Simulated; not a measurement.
# CaO (Fm-3m): P_Ca, q = +2, part 2 of 2

How does the lattice of CaO (Fm-3m) respond to P_Ca at charge +2, and which states lie at the filling edge? The model is a cell of 54 host atoms with 1 Ca taken out and 1 P put in.

Plane-wave PAW DFT, r2SCAN; relaxation and single points of a defect supercell at fixed charge in a uniform background.

So far: The structure; Geometry, r2SCAN.

### 2. Geometry, r2SCAN (continued)

Level of this step: plane-wave PAW DFT, r2SCAN; relaxation of all atoms of a defect supercell at fixed charge in a uniform background; PAW set soft_1.

The steps of the relaxation:

```
step  energy less that of the first step (eV)  largest force component (eV/Å)
   1                                   0.0000                          1.2760
   2                                  -1.2209                          1.5080
   3                                  -2.3783                          0.7713
   4                                  -2.9830                          0.6278
   5                                  -3.1452                          0.9264
   6                                  -3.6128                          1.1186
   7                                  -4.0734                          0.9008
   8                                  -4.6474                          1.0717
   9                                  -5.0035                          0.2354
  10                                  -5.0118                          0.0434
  11                                  -5.0119                          0.0177
```

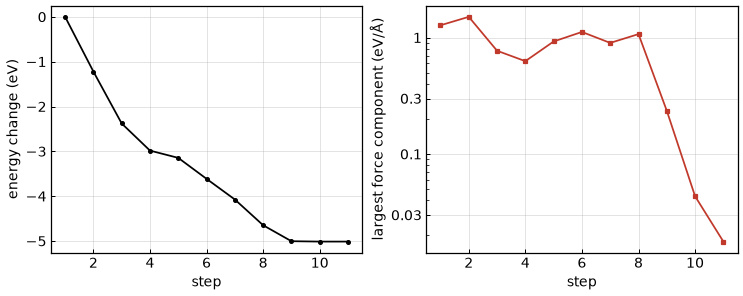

Energy and largest force along the relaxation.

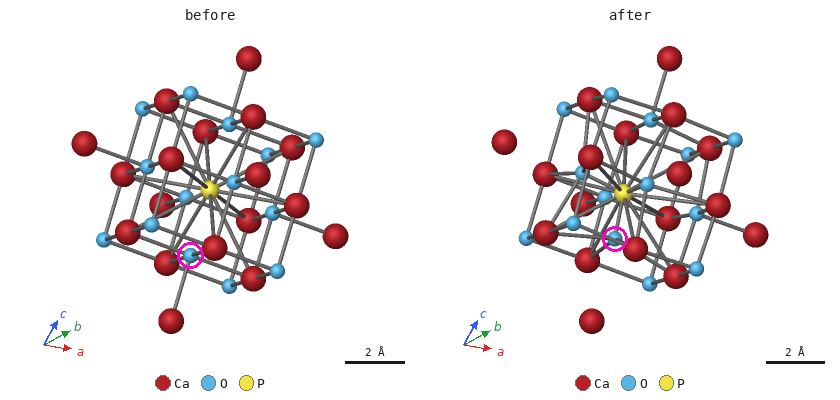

Before and after: the atoms that start within 5 Å of the centre. O44, which moves most, is ringed if it is among them. Bonds to atoms that aren't drawn are left out.

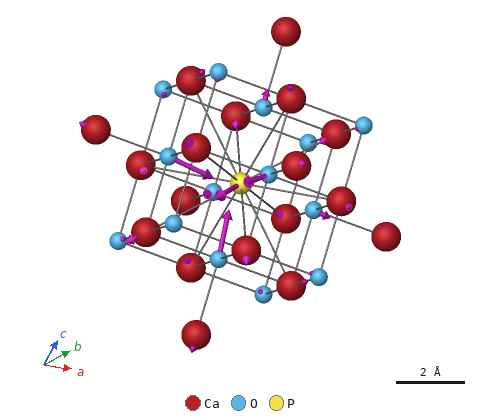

Displacements in the relaxation from the typed sites near the centre, exaggerated, the mean shift taken out; the longest in the cell stands for 0.54 Å.

The atoms that moved most (Å, from the sites as typed, ahead of the random displacement, the mean shift of all atoms taken out):

```
atom      dx      dy      dz  length
 O44   0.531   0.069  -0.068   0.540
 O28  -0.068   0.069   0.531   0.539
 O46  -0.069  -0.530  -0.069   0.539
 P51  -0.306   0.306  -0.306   0.530
Ca45  -0.110   0.004  -0.110   0.155
 Ca9  -0.109   0.109  -0.005   0.155
Ca47  -0.005   0.109  -0.109   0.154
 O50  -0.020   0.021   0.141   0.144
```

The largest force component ends at 0.0177 eV/Å, within the tolerance of 0.02 eV/Å. The energy fell by 5.01 eV, counted from the randomly displaced start.

Neighbours of P51 at the end:

```
atom  distance (Å)
 O44         1.597
 O28         1.597
 O46         1.597
 O32         2.873
 O34         2.873
 O50         2.874
Ca47         3.127
 Ca9         3.127
Ca45         3.128
```

Among the atoms that came to bonding distance: O28–P51 1.60 Å (from 2.40); O44–P51 1.60 Å (from 2.40); O46–P51 1.60 Å (from 2.40).

### 3. Single point

Defect states can disperse in a cell of this size, so the energy is taken again at a 2×2×2 shifted mesh, on the relaxed structure. This run also reports how far each state near the gap is spread, and the spin density at the nuclei.

The sampling is now a 2×2×2 shifted mesh.

qp2_M1.point/input.yaml

```yaml
crystal:
  checkpoint: "../qp2_M1.relax.run"
  host: checkpoint
total_charge: 2
basis:
  ecutwfc: 500
  xc_grid: 2
hamiltonian:
  xc: r2scan
  pseudopotentials: { kind: paw, paw: { folder: soft_1 } }
kpoints:
  mp_grid: { grid: [2, 2, 2], shift: [0.5, 0.5, 0.5] }
magnetization:
  spin_polarized: true
  initial_magnetization: 1
  spin_locking: { lock_magnetization: hard }
scf:
  occupations: { method: fermi_dirac, width: 0.01 }
  max_iter: 100
output:
  forces: true
  eigenvalues: true
  charged_corrections:
    epsilon: 3.85
    static_epsilon: 16.67
    defect_position: [0.666667, 0.666667, 0.333333]
  eigenstates: { localisation: true }
  populations: true
  efg: {}
checkpoint:
  read: "../qp2_M1.relax.run"
  write: "../qp2_M1.point.run"
  compress: false
  write_wavefunctions: false
  write_every: 100000
```

On the command line:

```bash
> dft run input.yaml --threads 4 --pin off --max-ram 15073MiB --backend cpu --events-out ev --progress --plain --runs-dir out
```

Numbers of over 12 decimals in the logs are rounded to 6 here.

The program printed:

```text
[...]
crystal.checkpoint: the structure is that of <dir>, a `relax` run, at its step 11: its result, under r2scan at a charge of 2 e; 54 atoms read, 0 with a starting moment; crystal.structure_sha256 for this input is
[...]
Crystal: 54 atoms, lattice volume = 744.345 Å³
Basis set: ecut = 500 eV, 18883 PW (Γ), exchange–correlation on 150×150×150 points (8 copies of the dense FFT grid, shifted against one another)
Bands: 267, of which v1, the nominal top of the filled ones, is band 213 counted from 1 (212 counted from 0)
Symmetry: 1 space group operations
[...]
k-points: 4 of 8 (time reversal used)
[...]
Stability of the state it starts from, as read at its close in the collinear treatment: not read, because the mixer in use, unlike msr1, does not test its closes by its own steps (another_mixer); its run was given moments
Starting moments: Σ|m| = 1 μB on 54 of 54 sites; this step starts from the density that it was given
[...]
SCF iter   8: F=-63591.660433 eV  HF=-63591.660433 eV  |F-HF|=4.16e-9  |Δ(HF+E_count)|=   1.88e-8  Δρ=7.50e-7 (↑7.50e-7 ↓6.58e-7)  dr2=9.71e-9  dr2_τ=2.43e-10  dr2_m=4.26e-10  M=1.000 μB ∫|m|=1.132 μB  ethr=2.35e-11  ⟨swp⟩=17.0  Hψ=11078  notcnv=0
SCF 1 converged in 8 iterations: F = -63591.660433 eV  dr2 = 9.71e-9
[...]
this state was not tested for a lower state beside it, because the mixer in use, unlike msr1, does not test its closes by its own steps (another_mixer; see scf.mixing.algorithm and scf.lower_state_search)
SCF converged after 8 iterations
Magnetization: 1.0000 μB (213.0000 up, 212.0000 down)
Absolute magnetization: 1.1374 μB (∫|ρ↑−ρ↓|, with the PAW one-centre terms)
[...]
Per-site moments (μB) at R_I (Å): [(0.00245549, 0.937263), (0.00168335, 0.936415), (-1.8661078891439645e-5, 0.987517), [... 51 left out ...]
Free energy (F): -63591.660433 eV
[...]
Internal energy: -63591.660433 eV  (E = F + TS)
E sigma→0 (E₀):  -63591.660433 eV
Fermi energy:    8.811813 (↑ 9.985281, ↓ 8.455707) eV
[...]
--- Forces (eV/Å), atoms counted from 1 ---
  atom   1  Ca     0.00835161     0.00459769     0.00644741
  atom   2  O     -0.00835947     0.00378853    -0.00074746
  [... 18 atoms left out ...]
  atom  21  Ca    -0.00636805     0.00574921    -0.00052250
  [... 6 atoms left out ...]
  atom  28  O     -0.00832820    -0.00605606    -0.05429427
  [... 3 atoms left out ...]
  atom  32  O      0.00168978    -0.00638471     0.00172094
  [... 1 atom left out ...]
  atom  34  O      0.00132949    -0.00249628    -0.00810456
  [... 2 atoms left out ...]
  atom  37  Ca    -0.00043246     0.00647497    -0.00662635
  [... 1 atom left out ...]
  atom  39  Ca     0.00315582    -0.00009257     0.00328162
  [... 4 atoms left out ...]
  atom  44  O     -0.05609463    -0.00492499    -0.00797658
  [... 1 atom left out ...]
  atom  46  O      0.00474964     0.05655544     0.00584487
  [... 3 atoms left out ...]
  atom  50  O     -0.00856972    -0.00270519     0.00106819
  atom  51  P      0.03976406    -0.03470737     0.03895607
  [... 3 atoms left out ...]
  max |Σ_I F_I| component: 1.88e-2 eV/Å
--- PAW observables at the nuclei: V_zz in 10²¹ V/m², potentials from the cell's mean, atoms counted from 1 ---
  [... 40 lines on atoms farther from the defect left out ...]
  atom  21  Ca V_zz =    +1.247012   η = 0.3863   by run symmetry: allowed
            electrostatic potential = -2216.797007 V   contact ρ = 41613.794913 e/Å³   contact ρ_s (e/Å³): all electrons -0.034312, valence -0.035046
  [... 12 lines on atoms farther from the defect left out ...]
  atom  28  O  V_zz =    +9.260120   η = 0.1146   by run symmetry: allowed
[...]
atom  32  O  V_zz =    +1.706246   η = 0.0443   by run symmetry: allowed
[...]
atom  34  O  V_zz =    +1.695801   η = 0.0404   by run symmetry: allowed
[...]
atom  37  Ca V_zz =    +1.247219   η = 0.3884   by run symmetry: allowed
[...]
atom  39  Ca V_zz =    +1.256090   η = 0.3579   by run symmetry: allowed
[...]
atom  44  O  V_zz =    +9.259087   η = 0.1146   by run symmetry: allowed
[...]
atom  46  O  V_zz =    +9.260710   η = 0.1165   by run symmetry: allowed
[...]
atom  50  O  V_zz =    +1.691004   η = 0.0407   by run symmetry: allowed
[...]
atom  51  P  V_zz =    -5.411903   η = 0.0029   by run symmetry: allowed
[...]
--- Charged-cell corrections in eV (Makov–Payne, q = +2.000 e, ε = 3.850 of the electrons, 16.670 with the ions) ---
[...]
E_corr1          = +2.383980  (monopole, q²α_M/2εL)
  F Makov-Payne    = n/a  (the rows are of the electrons' constant alone; dft place-levels tells what screens the charge)
[...]
--- Band table (eV; the first three rows and the last of 8) ---
[...]
[... further k-points left out ...]
--- Löwdin populations: 54 sites ---
  site symbol       q [e]    m [muB]
     0     Ca      8.3277     0.0009
     1      O      7.3565     0.0019
  [... 18 atoms left out ...]
    20     Ca      8.3313    -0.0012
  [... 6 atoms left out ...]
    27      O      6.9705     0.0734
  [... 3 atoms left out ...]
    31      O      7.3155     0.0751
  [... 1 atom left out ...]
    33      O      7.3155     0.0752
  [... 2 atoms left out ...]
    36     Ca      8.3313    -0.0012
  [... 1 atom left out ...]
    38     Ca      8.3313    -0.0012
  [... 4 atoms left out ...]
    43      O      6.9705     0.0734
  [... 1 atom left out ...]
    45      O      6.9707     0.0734
  [... 3 atoms left out ...]
    49      O      7.3156     0.0750
    50      P      3.4344     0.5042
  [... 3 atoms left out ...]
  spilling = 0.017989 (of n_electrons = 425.000000)
```

Run time: 4.4 min. Hardware: 4 threads of Arm Neoverse V1, shared host; peak memory 5.2 GiB.

Reading the cycles: dr2 is the Hartree energy of the density residual (eV), the measure of convergence; HF is the Harris–Foulkes estimate of the energy, which meets the free energy F at convergence.

Under r2SCAN at a 2×2×2 shifted mesh the largest force component on this structure is 0.06 eV/Å.

States next to the filling edge at the first k-point, on the run's own zero (eigenstates.tsv). The participation number counts the atoms that a state is spread over, of 54; bands count from 0.

```
spin  band  energy (eV)  occupation  participation  largest share on  share
down   206        7.096        1.00           20.0               O50   0.09
down   207        7.128        1.00            9.8               O32   0.27
down   208        7.166        1.00            7.2               O34   0.25
down   209        7.193        1.00           17.6               O32   0.15
down   210        7.319        1.00           20.1               O20   0.10
down   211        7.326        1.00           20.8               O50   0.08
down   212        9.582        0.00            4.7               P51   0.42
down   213       12.137        0.00           42.3               Ca7   0.04
down   214       12.163        0.00           42.4              Ca11   0.04
down   215       12.206        0.00           43.7               Ca7   0.04
down   216       12.537        0.00           38.3              Ca11   0.05
  up   207        7.045        1.00           19.8               O32   0.11
  up   208        7.084        1.00           21.2               O50   0.07
  up   209        7.165        1.00           17.5               O20   0.14
  up   210        7.300        1.00           19.2               O20   0.11
  up   211        7.304        1.00           18.7               O20   0.11
  up   212        7.997        1.00            6.5               P51   0.30
  up   213       12.133        0.00           42.1               Ca7   0.04
  up   214       12.161        0.00           42.4              Ca11   0.04
  up   215       12.203        0.00           43.8               Ca7   0.04
  up   216       12.515        0.00           38.4              Ca11   0.05
  up   217       12.594        0.00           37.4               Ca7   0.06
```

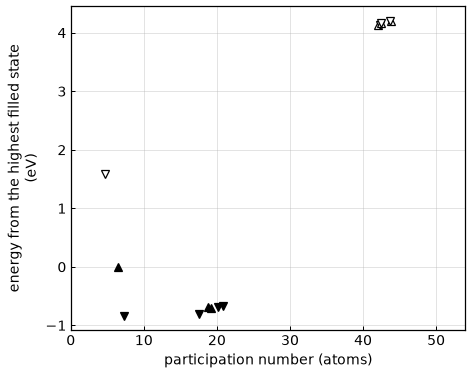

States next to the filling edge at the first k-point: energy against spread. Filled marks are occupied, open marks empty; triangles up and down are the spins.

Under r2SCAN at the first k-point of a 2×2×2 shifted mesh, the highest filled state is spin up, spread over 7 of 54 atoms, and the lowest empty one, 1.58 eV above it, is spin down, spread over 5 of 54 atoms.

Löwdin populations of the atoms near the centre, and their excess over far atoms of the same element, which can also hold differences between inequivalent host sites (the log counts sites from 0):

```
atom  distance from the centre (Å)  electrons  excess
 P51                          0.53      3.434       -
 O44                          1.87      6.970  -0.386
 O28                          1.87      6.971  -0.386
 O46                          1.87      6.971  -0.386
 O32                          2.53      7.315  -0.041
 O50                          2.54      7.316  -0.041
 O34                          2.54      7.316  -0.041
Ca37                          3.28      8.331   0.001
```

The largest moments in the atoms' spheres: P51 0.13, O34 0.08, O32 0.08, O50 0.08, O44 0.07, O28 0.07 μB.

Isotropic hyperfine couplings from the contact spin densities (Fermi contact term with core polarisation, no dipolar part), the largest:

```
atom  isotope  distance from the centre (Å)  contact spin density (e/Å³)  A (MHz)
 P51      31P                          0.53                         11.6   3124.0
 O44      17O                          1.87                        0.402    -36.1
 O28      17O                          1.87                        0.402    -36.1
 O46      17O                          1.87                        0.401    -36.0
 O34      17O                          2.54                        0.290    -26.1
 O32      17O                          2.53                        0.290    -26.1
 O50      17O                          2.54                        0.290    -26.0
Ca23     43Ca                          4.81                       0.0744     -3.3
 Ca1     43Ca                          4.81                       0.0742     -3.3
Ca19     43Ca                          4.81                       0.0742     -3.3
```

From the caveats of place-levels on the r2SCAN run of this state at a 2×2×2 shifted mesh, each cut to its opening words:

- charge +2 (1 μB): it parts from the run at its places by a charge that spreads by about 2 Å along one vector (1.4 Å or more is wide), by its potential at epsilon 3.85, taken for [...]
- charge +2 (1 μB): its alignment with the host at atomic sites is doubtful: the cell is too small to show whether the defect's potential has decayed: take a larger one
- charge +2 (1 μB): flagged: stability check not made

### 4. What came out

| Property | Result |
| --- | --- |
| charge | +2 |
| total moment | 1.00 μB, locked in the input |
| energy gained in the first finished relaxation of this state as set up | 5.01 eV, from the randomly displaced start |
| largest displacement from the ideal sites | 0.54 Å |
| neighbours of P51 | O 1.60, O 1.60, O 1.60, O 2.87, O 2.87, O 2.87 Å |
| correction by place-levels, image charge and alignment (r2SCAN) | 0.39 eV |
| move of P51 off its site | 0.53 Å |
| highest filled state at the first k-point | spin up, spread over 7 of 54 atoms |
| lowest empty state at the first k-point | 1.58 eV above it, spin down, spread over 5 of 54 atoms |
| largest contact hyperfine coupling | 3124 MHz (31P, P51) |

In words: At charge +2 the cell relaxes by 5.01 eV from its start (a figure that depends in part on that start) in its first finished relaxation; after the last one (r2SCAN) atoms stand up to 0.54 Å from the ideal sites; at the first k-point the highest filled state is spread over 7 of 54 atoms and the lowest empty one lies 1.58 eV above it. place-levels (r2SCAN) holds charge +2 at 1 μB, and puts (+2/+1) at 1.20 eV above the valence top, with a gap of 4.20 eV. The energy fell by 5.012 eV from the randomly displaced start; against the sites as typed, O44 ends farthest off, by 0.54 Å, once the mean shift is taken out. Against a neutral run at the same places, place-levels reads the difference in charge as wide (2.01 Å where it is widest against the cell, wide from 1.44 Å); the carrier so read can be that of either run. What this leaves open: r2SCAN makes the gap too small and tends to spread out bound carriers.

[Logs are printed without paths, hosts, clocks, repeated set-up lines and the standing remarks that a program may print on its own settings, such as how far it seeks lower states.]

[Hosts, paths, dates, database ids (printed as entryN), source tags and the programs' standing remarks are cut or masked in the printed files.]

[A defect's name tells the site on which it was built; relaxed atoms can leave that site.]

[For some hosts the program warned that the k-mesh of the response run may be too coarse for force constants and the static dielectric constant; such warnings are not shown here.]
